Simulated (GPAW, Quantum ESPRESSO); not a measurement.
Consider TiS2 (P-3m1).

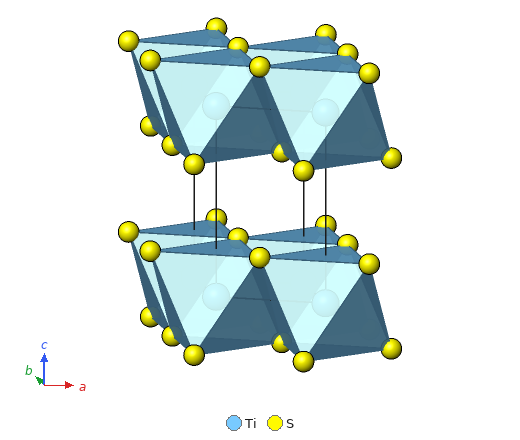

The structure (titanium blue, sulfur yellow). Some periodic images of atoms are drawn too.

```cif
data_structure
_symmetry_space_group_name_H-M 'P 1'
_symmetry_Int_Tables_number 1
_cell_length_a 3.4120
_cell_length_b 3.4120
_cell_length_c 5.6950
_cell_angle_alpha 90.000
_cell_angle_beta 90.000
_cell_angle_gamma 120.000
_cell_volume 57.42
loop_
_atom_site_label
_atom_site_type_symbol
_atom_site_fract_x
_atom_site_fract_y
_atom_site_fract_z
_atom_site_occupancy
Ti1 Ti 0.00000 0.00000 0.00000 1
S2 S 0.66667 0.33333 0.75000 1
S3 S 0.33333 0.66667 0.25000 1
```

Absorber: atom 2, with 3 Ti at 2.43 Å (pyramidal, site symmetry 3m). Method: Quantum ESPRESSO XSpectra, LDA, excited-electron core hole (neutral cell), 9-atom cell with 5.9 Å between holes, 6×6×6 k points, dipole transitions, Lorentzian half width 0.3 eV up to 4 eV, rising linearly to 2.5 eV at 25 eV.

The database entry behind the starting cell is an old determination (1949), so it need not match the best structure at ambient conditions.

Question: What does the S K edge look like?

Main maxima up to 24 eV above the zero (height): 1.1 eV (1.24), 2.8 eV (2.06), 9.6 eV (1.45) and 20.3 eV (1.08). A K edge sees empty p states; the first features are S p mixed into the empty d states of the Ti neighbours, and the broad ones above probably into the cations' higher empty bands. The total-energy difference is 2473.22 eV. One term is added: -16.82 eV, since the hole is spin-paired here and a spin-polarised one costs that much less in the free atom (computed apart). The photon energy is then 2456.39 eV. The functional leaves an error in such absolute values: in the free atom LDA prices this hole 9.1 eV below PBE (computed apart), and PBE is itself good to a few eV.

The S K spectrum (energy from the energy zero of the input (xe0, at the border of filled and empty states); intensity scaled to a mean of 1 over the first 20 eV; the points at xe0, where the cut of filled states can leave a spike, are interpolated; polarised curves are means over the symmetry-equivalent atoms):

```
E (eV)  isotropic  ε ⊥ c  ε ∥ c
  -2.0       0.05   0.05   0.04
  -0.5       0.16   0.17   0.15
   1.0       1.22   1.36   0.93
   2.5       1.61   1.78   1.28
   4.0       0.38   0.32   0.51
   5.5       0.32   0.29   0.39
   7.0       0.94   0.90   1.01
   8.5       1.38   1.41   1.31
  10.0       1.43   1.48   1.33
  11.5       1.23   1.24   1.21
  13.0       0.98   1.00   0.94
  14.5       0.89   0.90   0.86
  16.0       0.94   0.94   0.94
  17.5       1.00   0.99   1.03
  19.0       1.05   1.04   1.08
  20.5       1.08   1.09   1.07
  22.0       1.03   1.05   1.01
  23.5       0.94   0.94   0.94
  25.0       0.89   0.89   0.89
  26.5       0.88   0.89   0.86
  28.0       0.88   0.89   0.87
  29.5       0.90   0.89   0.92
  31.0       0.95   0.92   1.01
```

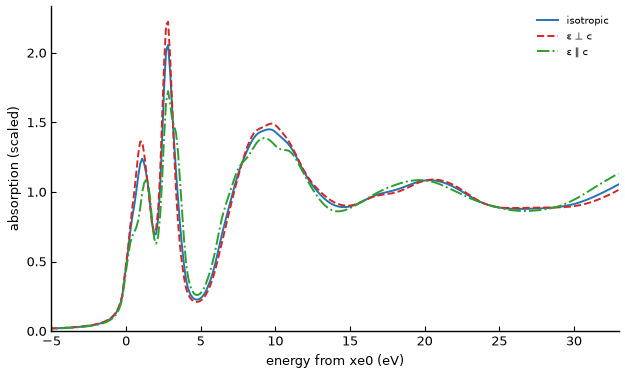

The S K edge.

The unit cell's mesh shows no gap over 0.35 eV. That is right for a metallic compound; for a small-gap or correlated insulator it would be the fault of the functional or of the assumed magnetic order, and the hole would be screened too well. The holes are only 5.9 Å apart, so the shape is probably not converged with cell size; no larger cell was run here. Lifetime broadening is put in by hand, and intensities beyond about 20 eV depend on it and on the partial waves. The structure is a published determination, not relaxed.

Run times and hardware (LDA, TiS2, cutoff 52 Ry), on shared hosts:

| program | run | atoms | k-mesh | core hole | hardware | wall time |
| --- | --- | --- | --- | --- | --- | --- |
| Quantum ESPRESSO's pw.x | SCF | 3 | 9×9×5 | – | 4 MPI ranks of Arm Neoverse V2 | 9.3 s |
| Quantum ESPRESSO's pw.x | SCF | 9 | 5×5×5 | XCH | 4 MPI ranks of Arm Neoverse V2 | 80 s |
| Quantum ESPRESSO's xspectra.x | a stored spectrum broadened anew | 9 | 6×6×6 | XCH | 1 thread of Arm Neoverse V2 | 6.3 s |

Each time is that of one step. Some steps read the files of earlier runs, which need not all be listed here.

[Banner, clock and machine lines of the logs are left out without a mark of their own.]

[Logs are printed without paths, hosts, clocks, repeated set-up lines and the standing remarks that a program may print on its own settings, such as how far it seeks lower states.]

[Hosts, paths, dates, database ids (printed as entryN), source tags and the programs' standing remarks are cut or masked in the printed files.]

[Lists of maxima count a maximum above −3 eV only where it reaches 4 % of the highest in the window and stands out from its surroundings by 2 % of it (1.5 % where it reaches 55 %); shoulders and weaker maxima are passed over, and of the rest the first, up to two pre-edge ones and the few strongest are named.]

[This study's Quantum ESPRESSO runs used version 7.5.]
